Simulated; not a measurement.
# MnCoP: which moments are parallel?

MnCoP, orthorhombic, space group Pnma (No. 62). Collinear spins, PBEsol. Red arrows stand for moments up, blue ones for moments down; the arrows' direction in space is only a way to draw them. Other atoms are drawn small. Thin lines mark a cell that repeats in the calculation.

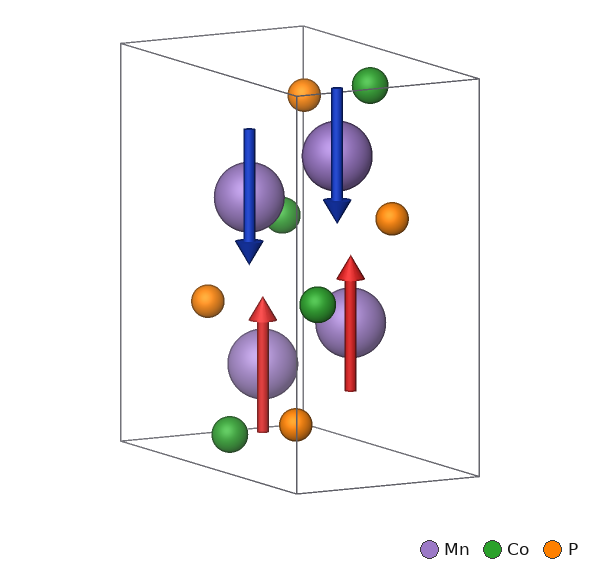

The Mn atoms carry 2.60 μB each, as the program attributes them to the atoms. Counted once each, as many moments point up as down, so the order is antiferromagnetic. Seen from any one Mn atom, both Mn at 2.84 Å are antiparallel; both Mn at 3.19 Å are parallel; both Mn at 3.49 Å are parallel. One run doesn't tell whether another order has a lower energy.

Measured cost: 6.1 min on 8 threads of Arm Neoverse N1, shared host (SCF, PBEsol, spin-polarised, MnCoP, 12 atoms, k-mesh 8×14×8, cutoff 420 eV).
